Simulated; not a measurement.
**Geometry relaxation, with input and output: Pb$_{12}$H$_{3}$S$_{12}$N (part 1 of 4)**

Pb$_{12}$H$_{3}$S$_{12}$N (slab, 28 atoms in the cell), computed with DFT PBE+D3(BJ), scalar-relativistic, plane waves, PAW, no spin polarisation.

The structure derives from an entry of the Crystallography Open Database. The input holds or restrains some coordinates. Forces given for the steps count only the free coordinates. It belongs to a series of runs on one base structure; here: 1 NH3 a cell, donor, over a hollow S-S site.

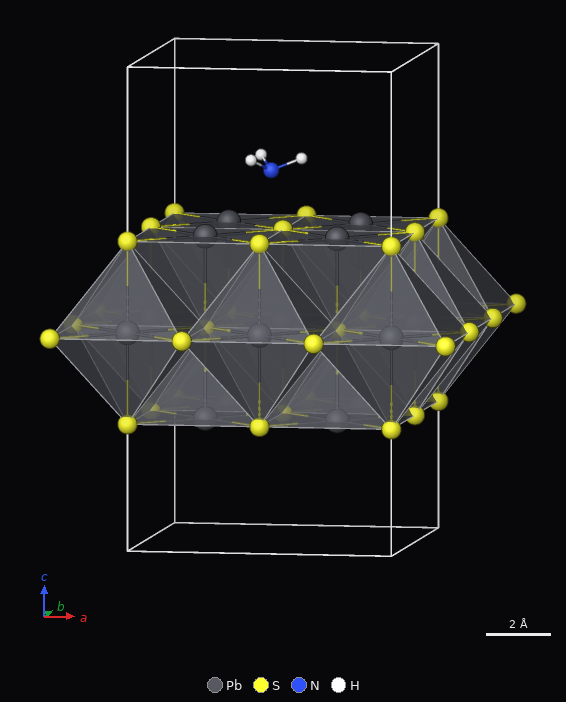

The input geometry (polyhedral view of the cell of the calculation, with the vacuum cut short, seen slightly off an axis; polyhedra are completed across the faces of the cell). An atom can appear more than once, as a periodic image.

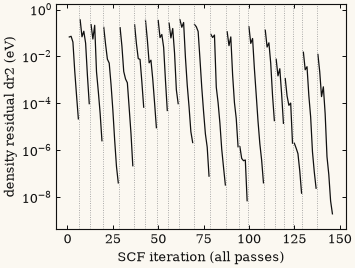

Convergence of the self-consistent field: density residual dr2 against the SCF iteration. The dotted lines part the SCF passes of the relaxation: geometry steps, rejected trials and re-solves on a re-selected basis. The 21 passes take 5 to 9 iterations each, 146 in all.

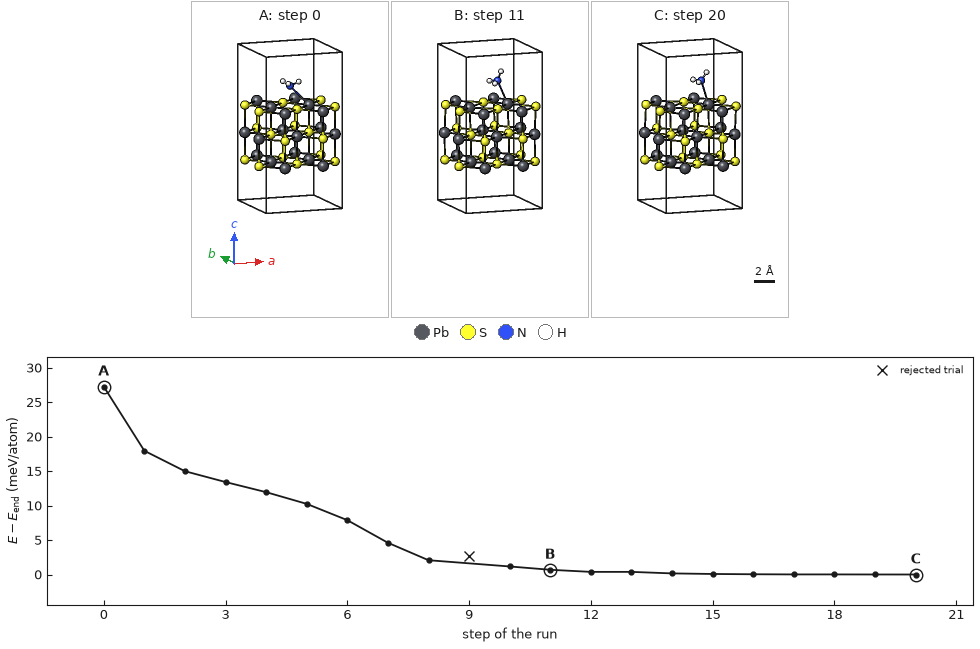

Frames of the restrained relaxation (ball-and-stick view of the cell of the calculation, with the vacuum cut short (origin shifted), seen slightly off an axis) above the curves, on which the letters mark them (the first geometry is step 0 here and step 1 in the log).

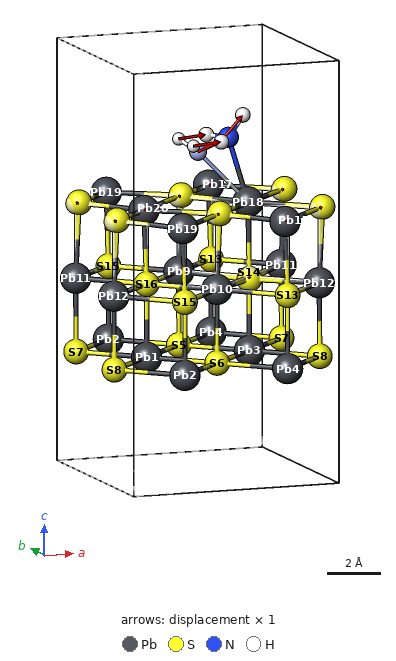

Start (faint) and end (solid) with the displacements as red arrows, at true length (ball-and-stick view of the cell of the calculation, with the vacuum cut short (origin shifted), seen slightly off an axis). After 20 geometry steps the energy has fallen by 27.3 meV per atom. Largest force component: 1.6 eV/Å at the start, 0.0081 eV/Å at the end. The line search rejected the trial step at point 9 (counted from 0) and went back. The atom that moves furthest is N25 (1.34 Å). By element the largest moves are N 1.34 Å, H 1.27 Å, S 0.12 Å, Pb 0.12 Å. The cell doesn't change. Among the contacts that change: Pb18–N25 2.981 → 2.681 Å, Pb20–S23 2.967 → 3.145 Å, Pb17–S21 2.967 → 3.140 Å, Pb17–S23 2.967 → 2.802 Å. Among the angles that change: Pb18–N25–H27 67.4° → 127.5°, S14–Pb18–N25 135.3° → 163.8°, Pb18–N25–H26 126.9° → 100.0°. (Atoms are counted from 1 in the order of the input.)

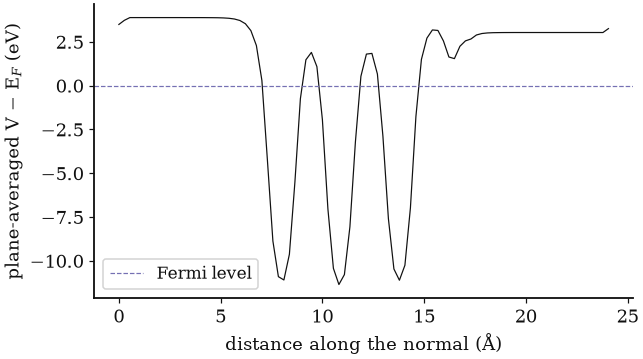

Plane average of the electrostatic potential energy of an electron across the cell, from the Fermi level. The vacuum level lies 3.03 eV above the Fermi level on the upper side and 3.88 eV on the lower.

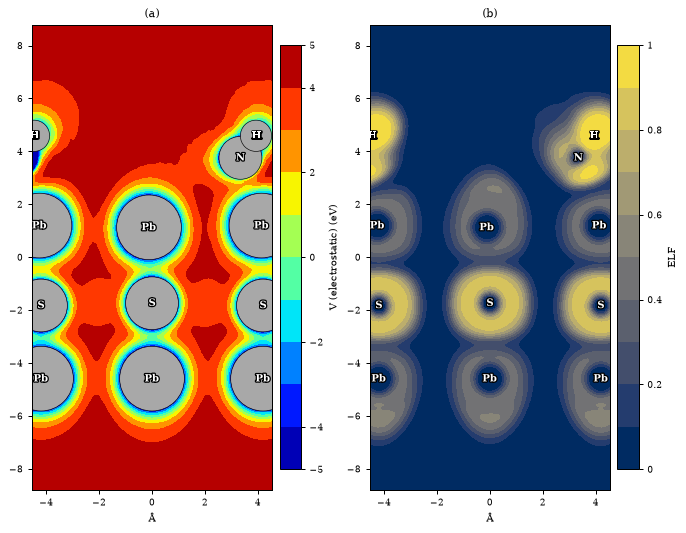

(a) electrostatic potential (local pseudopotential plus Hartree) felt by an electron; (b) electron localisation function on the (010) plane of the calculation cell, a cut from vacuum to vacuum. Grey discs, where drawn, cover atomic cores. Atoms in the plane: Pb, S, N and H. N–H (1.02 Å): the ELF climbs to about 1 towards the hydrogen, as it does in any bond to H (a covalent bond by its length). Pb–N (2.68 Å): the ELF peaks at about 0.90 in the valence shell of N, 0.7 Å from its nucleus, and drops to about 0.15 between the two atoms. Pb–S (2.77 Å): the ELF peaks at about 0.85 in the valence shell of S, 0.8 Å from its nucleus, and drops to about 0.25 between the two atoms. Pb–S (2.85 Å): the ELF peaks at about 0.85 in the valence shell of S, 0.8 Å from its nucleus, and drops to about 0.25 between the two atoms. Core electrons are frozen (PAW), so the fields are smoothed inside the atomic spheres.

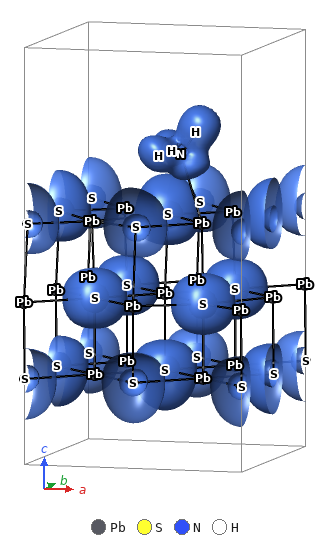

Isosurface of the electron localisation function at 0.7 (blue), seen slightly off an axis. Core shells and regions of very low density are left out. Sticks mark near contacts. Along the contacts the grid gives the following. N–H (1.02 Å): the ELF climbs to about 1 towards the hydrogen; a covalent bond by its length. Pb–N (2.68 Å): the ELF peaks at about 0.90 in the valence shell of N, 0.7 Å from its nucleus, and drops to about 0.15 between the two atoms.

The input that produced these results follows, with the program's output.

**The input**
```yaml
crystal:
  lattice:
    - [8.3923151141, 0.0, 0.0]
    - [0.0, 8.3923151141, 0.0]
    - [0.0, 0.0, 24.327462927]
  atoms:
    - { symbol: Pb, position: [0.25, 0.25, 0.3288464574] }
    - { symbol: Pb, position: [0.25, 0.75, 0.3288464574] }
    - { symbol: Pb, position: [0.75, 0.25, 0.3288464574] }
    - { symbol: Pb, position: [0.75, 0.75, 0.3288464574] }
    - { symbol: S, position: [0.5, 0.5, 0.3288464574] }
    - { symbol: S, position: [0.5, 0.0, 0.3288464574] }
    - { symbol: S, position: [0.0, 0.5, 0.3288464574] }
    - { symbol: S, position: [0.0, 0.0, 0.3288464574] }
    - { symbol: Pb, position: [0.5, 0.5, 0.4472533375] }
    - { symbol: Pb, position: [0.5, 0.0, 0.4472533375] }
    - { symbol: Pb, position: [0.0, 0.5, 0.4472533375] }
    - { symbol: Pb, position: [0.0, 0.0, 0.4472533375] }
    - { symbol: S, position: [0.75, 0.75, 0.4471014812] }
    - { symbol: S, position: [0.75, 0.25, 0.4471014812] }
    - { symbol: S, position: [0.25, 0.75, 0.4471014812] }
    - { symbol: S, position: [0.25, 0.25, 0.4471014812] }
    - { symbol: Pb, position: [0.75, 0.75, 0.5647820006] }
    - { symbol: Pb, position: [0.75, 0.25, 0.5647820006] }
    - { symbol: Pb, position: [0.25, 0.75, 0.5647820006] }
    - { symbol: Pb, position: [0.25, 0.25, 0.5647820006] }
    - { symbol: S, position: [0.0, 0.0, 0.5654831695] }
    - { symbol: S, position: [0.0, 0.5, 0.5654831695] }
    - { symbol: S, position: [0.5, 0.0, 0.5654831695] }
    - { symbol: S, position: [0.5, 0.5, 0.5654831695] }
    - { symbol: "N", position: [0.5, 0.25, 0.6518053645] }
    - { symbol: H, position: [0.4410530608, 0.1509198253, 0.6679681679] }
    - { symbol: H, position: [0.6152836704, 0.2484915078, 0.6679681679] }
    - { symbol: H, position: [0.4436632688, 0.3505886669, 0.6679681679] }
basis:
  ecutwfc: 420
kpoints:
  mp_grid: { grid: [2, 2, 1] }
hamiltonian:
  xc: pbe
  dispersion: d3bj
scf:
  occupations: { method: gaussian, width: 0.05 }
output:
  forces: true
  eigenvalues: true
  write_density: true
  write_potential: true
  elf: true
  volumetric_format: npy
relax:
  adjacent_minimum: "off"
  f_tol: 0.04
  max_steps: 100
  constraints: [{ sites: [0, 1, 2, 3, 4, 5, 6, 7] }]
efield:
  axis: 3
  dipole_correction: true
  ramp_width: 0.04
```

Command:
```bash
dft run input.yaml --threads 4 --pin off --max-ram 12288MiB --backend cpu --events-out ev --progress --plain --runs-dir out
```

**Log**
```
Engine: dft, aarch64-unknown-linux-gnu
Pseudopotentials: kind: paw
Pseudopotential: Pb, paw, valence charge 14, recommended cutoff 420 eV (normal), Pb.paw
Pseudopotential: S, paw, valence charge 6, recommended cutoff 420 eV (normal), S.paw
Pseudopotential: N, paw, valence charge 5, recommended cutoff 420 eV (normal), N.paw
Pseudopotential: H, paw, valence charge 1, recommended cutoff 420 eV (normal), H.paw
Functional definition: PBE
  parameter kappa = 0.804
  parameter beta = 0.06672455060314922
  exchange = pbe_x(kappa = kappa, mu = beta*pi^2/3)
  correlation = pbe_c(beta = beta)
Crystal: 28 atoms, lattice volume = 1713.406 Å³
Basis set: ecut = 420 eV, 33413 PW (Γ), exchange–correlation on 120×120×360 points (8 copies of the dense FFT grid, shifted against one another)
Bands: 152, of which v1, the nominal top of the filled ones, is band 124 counted from 1 (123 counted from 0)
Symmetry: 1 space group operations
Space group: P1 (ITA 1), of the structure as read, at distance tolerance 1.2e-4 Å
k-points: 4
Non-local potential: Pb, projectors of the file, l = 0: 2, l = 1: 2, l = 2: 2, l = 3: 2
Non-local potential: S, projectors of the file, l = 0: 2, l = 1: 2, l = 2: 2
Non-local potential: N, projectors of the file, l = 0: 2, l = 1: 2, l = 2: 1
Non-local potential: H, projectors of the file, l = 0: 2, l = 1: 1
PAW form: soft (Blöchl's): semilocal exchange-correlation on the pseudo side does not see the compensation charge
PAW one-centre angular grid: Pb, 590 points (default); XC on 64 Gauss nodes
PAW one-centre angular grid: S, 110 points (default); XC on 64 Gauss nodes
PAW one-centre angular grid: N, 110 points (default); XC on 64 Gauss nodes
PAW one-centre angular grid: H, 110 points (default); XC on 64 Gauss nodes
Initial density: superposition of atomic densities (neutral atoms: chi_scale 0, normalization atom), corrected by the library's trained network
Initial wavefunctions: pseudopotential atomic-orbital guess
Functional: x = pbe(κ = 0.804, μ = 0.2195149727645171), c = pbe(β = 0.06672455060314922)
SCF iter   1: F=—  HF=-154151.404985 eV  |F-HF|=—  |Δ(HF+E_count)|=         —  Δρ=1.18e-3  dr2=6.79e-2  ethr=1.77e-3  p=0.065 e·Å  D=6.85e-3 V/Å  ΔV_dip=-0.17 eV  dr2_dipole=1.66e-2  V_vac-E_F(+/−)=3.76/3.93 eV  ⟨swp⟩=6.2  Hψ=2692  notcnv=0  defer=6
efield: sawtooth ramp at fractional position 0.9784 (placed from the atoms, in the widest stretch of the axis that holds none; the zero of the levels goes with the place), width 0.0400; the density the first Hamiltonian is built on has a dipole p = 0.065 e·Å; the dipole correction subtracts the counter field D = 6.85e-3 V/Å, which shifts the + side's vacuum level by -0.17 eV against the − side's; the planar-averaged density in the ramp window peaks in size at 7.5e-6 e/Å³
preconditioner: auto → Resta (q_TF=auto, 1.977 Å⁻¹)  ε∞=2.0  [insulator: Δε(μ)=1.017 eV  Ē_g=13.889 eV  σ=0.050 eV  W_gap=1.00  n_scr=234 (ndim 8)  ℏωp=14.1 eV  f_vac=0.585  D(μ)=0.00/eV (n_scr^D=0)  ε∞_Penn≈2.0  vacuum switching on, ρ_ref=1.4e-2 e/Å³]
SCF iter   2: F=—  HF=-154151.403757 eV  |F-HF|=—  |Δ(HF+E_count)|=   1.23e-3  Δρ=7.87e-4  dr2=7.26e-2  ethr=2.74e-5  p=0.248 e·Å  D=2.62e-2 V/Å  ΔV_dip=-0.64 eV  dr2_dipole=1.92e-2  V_vac-E_F(+/−)=3.33/3.97 eV  ⟨swp⟩=2.0  Hψ=1207  notcnv=0  defer=64
SCF iter   3: F=—  HF=-154151.401850 eV  |F-HF|=—  |Δ(HF+E_count)|=   1.91e-3  Δρ=4.77e-4  dr2=4.14e-2  ethr=2.74e-5  p=0.158 e·Å  D=1.67e-2 V/Å  ΔV_dip=-0.41 eV  dr2_dipole=2.32e-2  V_vac-E_F(+/−)=3.42/3.82 eV  ⟨swp⟩=2.0  Hψ=677  notcnv=0  defer=64
SCF iter   4: F=—  HF=-154151.396844 eV  |F-HF|=—  |Δ(HF+E_count)|=   5.01e-3  Δρ=2.06e-4  dr2=2.41e-3  ethr=1.67e-5  p=0.226 e·Å  D=2.39e-2 V/Å  ΔV_dip=-0.58 eV  dr2_dipole=8.69e-4  V_vac-E_F(+/−)=3.30/3.88 eV  ⟨swp⟩=2.0  Hψ=648  notcnv=0  defer=62
SCF iter   5: F=—  HF=-154151.398021 eV  |F-HF|=—  |Δ(HF+E_count)|=   1.18e-3  Δρ=7.87e-5  dr2=2.18e-4  ethr=9.73e-7  p=0.252 e·Å  D=2.66e-2 V/Å  ΔV_dip=-0.65 eV  dr2_dipole=4.51e-5  V_vac-E_F(+/−)=3.23/3.87 eV  ⟨swp⟩=2.0  Hψ=828  notcnv=0  defer=62
SCF iter   6: F=-154151.398089 eV  HF=-154151.398084 eV  |F-HF|=4.54e-6  |Δ(HF+E_count)|=   6.27e-5  Δρ=3.23e-5  dr2=2.19e-5  ethr=1.61e-8  p=0.259 e·Å  D=2.74e-2 V/Å  ΔV_dip=-0.67 eV  dr2_dipole=1.27e-7  V_vac-E_F(+/−)=3.21/3.87 eV  ⟨swp⟩=23.8  Hψ=7077  notcnv=0
SCF 1 converged in 6 iterations: F = -154151.398089 eV  dr2 = 2.19e-5
  greatest PAW one-centre occupation: 0.982 electrons in one spin orbital (limit 2), on the Pb atom at site 9 (counted from 0), in its partial waves of l = 2
relax step   1: F+E_penalty+E_count = -154151.39808872 eV  Δ(F+E_penalty+E_count) = +0.000e0 eV  max|allowed force component| = 1.649e0 eV/Å  Δτ_max = 0.0000 Å  (6 SCF iters, dr2 threshold 4.00e-5 eV, accepted)
Initial density: handed on by an earlier stage of this run
Initial wavefunctions: those handed on with the density
iter 1 solved again at ethr=1.44e-4 eV; its pass at ethr=3.10e-3 eV (dr2=3.57e-1 eV) is discarded
SCF iter   1: F=—  HF=-154151.716543 eV  |F-HF|=—  |Δ(HF+E_count)|=         —  Δρ=6.41e-3  dr2=3.63e-1  ethr=1.44e-4  p=0.259 e·Å  D=2.74e-2 V/Å  ΔV_dip=-0.67 eV  dr2_dipole=6.24e-4  V_vac-E_F(+/−)=3.21/3.87 eV  ⟨swp⟩=1.8  Hψ=2373  notcnv=0  defer=90
efield: sawtooth ramp at fractional position 0.9784 (handed on by an earlier solve), width 0.0400; the density the first Hamiltonian is built on has a dipole p = 0.259 e·Å; the dipole correction subtracts the counter field D = 2.74e-2 V/Å, which shifts the + side's vacuum level by -0.67 eV against the − side's; the planar-averaged density in the ramp window peaks in size at 3.1e-7 e/Å³
preconditioner: auto → Resta (q_TF=auto, 1.977 Å⁻¹)  ε∞=2.0  [insulator: Δε(μ)=0.945 eV  Ē_g=13.884 eV  σ=0.050 eV  W_gap=1.00  n_scr=234 (ndim 8)  ℏωp=14.1 eV  f_vac=0.585  D(μ)=0.00/eV (n_scr^D=0)  ε∞_Penn≈2.0  vacuum switching on, ρ_ref=1.4e-2 e/Å³]
SCF iter   2: F=—  HF=-154151.659660 eV  |F-HF|=—  |Δ(HF+E_count)|=   5.69e-2  Δρ=3.13e-3  dr2=6.92e-2  ethr=1.44e-4  p=0.288 e·Å  D=3.04e-2 V/Å  ΔV_dip=-0.74 eV  dr2_dipole=3.77e-3  V_vac-E_F(+/−)=3.19/3.93 eV  ⟨swp⟩=2.8  Hψ=1036  notcnv=0  defer=90
SCF iter   3: F=—  HF=-154151.673712 eV  |F-HF|=—  |Δ(HF+E_count)|=   1.41e-2  Δρ=1.19e-3  dr2=1.19e-1  ethr=2.79e-5  p=0.185 e·Å  D=1.95e-2 V/Å  ΔV_dip=-0.47 eV  dr2_dipole=4.85e-2  V_vac-E_F(+/−)=3.31/3.78 eV  ⟨swp⟩=2.0  Hψ=1173  notcnv=0  defer=92
SCF iter   4: F=—  HF=-154151.663464 eV  |F-HF|=—  |Δ(HF+E_count)|=   1.02e-2  Δρ=5.69e-4  dr2=3.69e-2  ethr=2.79e-5  p=0.322 e·Å  D=3.40e-2 V/Å  ΔV_dip=-0.83 eV  dr2_dipole=1.40e-2  V_vac-E_F(+/−)=3.13/3.96 eV  ⟨swp⟩=2.0  Hψ=713  notcnv=0  defer=92
SCF iter   5: F=—  HF=-154151.659116 eV  |F-HF|=—  |Δ(HF+E_count)|=   4.35e-3  Δρ=2.12e-4  dr2=1.52e-3  ethr=1.49e-5  p=0.287 e·Å  D=3.03e-2 V/Å  ΔV_dip=-0.74 eV  dr2_dipole=3.39e-4  V_vac-E_F(+/−)=3.17/3.91 eV  ⟨swp⟩=1.5  Hψ=681  notcnv=0  defer=92
SCF iter   6: F=-154151.659007 eV  HF=-154151.659051 eV  |F-HF|=4.44e-5  |Δ(HF+E_count)|=   6.47e-5  Δρ=6.05e-5  dr2=9.76e-5  ethr=4.03e-8  p=0.285 e·Å  D=3.01e-2 V/Å  ΔV_dip=-0.73 eV  dr2_dipole=1.11e-5  V_vac-E_F(+/−)=3.17/3.90 eV  ⟨swp⟩=23.5  Hψ=7681  notcnv=0
SCF 2 converged in 6 iterations: F = -154151.659007 eV  dr2 = 9.76e-5
  greatest PAW one-centre occupation: 0.982 electrons in one spin orbital (limit 2), on the Pb atom at site 8 (counted from 0), in its partial waves of l = 2
relax step   2: F+E_penalty+E_count = -154151.65900651 eV  Δ(F+E_penalty+E_count) = -2.609e-1 eV  max|allowed force component| = 5.309e-1 eV/Å  Δτ_max = 0.1949 Å  (6 SCF iters, dr2 threshold 1.00e-4 eV, accepted)
[... from here on the SCF iterations and repeated set-up lines of each step are left out, up to the last step ...]
SCF 3 converged in 7 iterations: F = -154151.741970 eV  dr2 = 2.56e-6
relax step   3: F+E_penalty+E_count = -154151.74197000 eV  Δ(F+E_penalty+E_count) = -8.296e-2 eV  max|allowed force component| = 1.805e-1 eV/Å  Δτ_max = 0.1947 Å  (7 SCF iters, dr2 threshold 1.76e-5 eV, accepted)
SCF 4 converged in 9 iterations: F = -154151.785980 eV  dr2 = 4.09e-8
relax step   4: F+E_penalty+E_count = -154151.78598038 eV  Δ(F+E_penalty+E_count) = -4.401e-2 eV  max|allowed force component| = 2.078e-1 eV/Å  Δτ_max = 0.1955 Å  (9 SCF iters, dr2 threshold 3.38e-6 eV, accepted)
SCF 5 converged in 8 iterations: F = -154151.827071 eV  dr2 = 2.20e-7
relax step   5: F+E_penalty+E_count = -154151.82707089 eV  Δ(F+E_penalty+E_count) = -4.109e-2 eV  max|allowed force component| = 3.603e-1 eV/Å  Δτ_max = 0.1952 Å  (8 SCF iters, dr2 threshold 4.99e-6 eV, accepted)
SCF 6 converged in 6 iterations: F = -154151.874696 eV  dr2 = 6.90e-5
relax step   6: F+E_penalty+E_count = -154151.87469619 eV  Δ(F+E_penalty+E_count) = -4.763e-2 eV  max|allowed force component| = 7.604e-1 eV/Å  Δτ_max = 0.1953 Å  (6 SCF iters, dr2 threshold 1.00e-4 eV, accepted)
SCF 7 converged in 7 iterations: F = -154151.940857 eV  dr2 = 9.21e-6
relax step   7: F+E_penalty+E_count = -154151.94085711 eV  Δ(F+E_penalty+E_count) = -6.616e-2 eV  max|allowed force component| = 9.516e-1 eV/Å  Δτ_max = 0.1961 Å  (7 SCF iters, dr2 threshold 1.00e-4 eV, accepted)
SCF 8 converged in 6 iterations: F = -154152.032687 eV  dr2 = 4.99e-5
relax step   8: F+E_penalty+E_count = -154152.03268742 eV  Δ(F+E_penalty+E_count) = -9.183e-2 eV  max|allowed force component| = 5.830e-1 eV/Å  Δτ_max = 0.2000 Å  (6 SCF iters, dr2 threshold 1.00e-4 eV, accepted)
SCF 9 converged in 6 iterations: F = -154152.103588 eV  dr2 = 9.76e-5
relax step   9: F+E_penalty+E_count = -154152.10358792 eV  Δ(F+E_penalty+E_count) = -7.090e-2 eV  max|allowed force component| = 1.790e-1 eV/Å  Δτ_max = 0.1913 Å  (6 SCF iters, dr2 threshold 1.00e-4 eV, accepted)
SCF 10 converged in 8 iterations: F = -154152.086467 eV  dr2 = 2.14e-6
relax step  10: F+E_penalty+E_count = -154152.08646721 eV  Δ(F+E_penalty+E_count) = +1.712e-2 eV  max|allowed force component| = 4.497e-1 eV/Å  Δτ_max = 0.1919 Å  (8 SCF iters, dr2 threshold 3.02e-6 eV, rejected (line search))
SCF 11 converged in 9 iterations: F = -154152.128988 eV  dr2 = 7.93e-8
relax step  11: F+E_penalty+E_count = -154152.12898821 eV  Δ(F+E_penalty+E_count) = -2.540e-2 eV  max|allowed force component| = 1.176e-1 eV/Å  Δτ_max = 0.0959 Å  (9 SCF iters, accepted)
SCF 12 converged in 9 iterations: F = -154152.142449 eV  dr2 = 3.33e-8
```

The PBE+D3(BJ) relaxation behind this (28 atoms in its input) needed 9 min on 4 threads of Arm Neoverse V1, with a peak memory of 4.9 GiB. The host was shared, and the program was a development build.
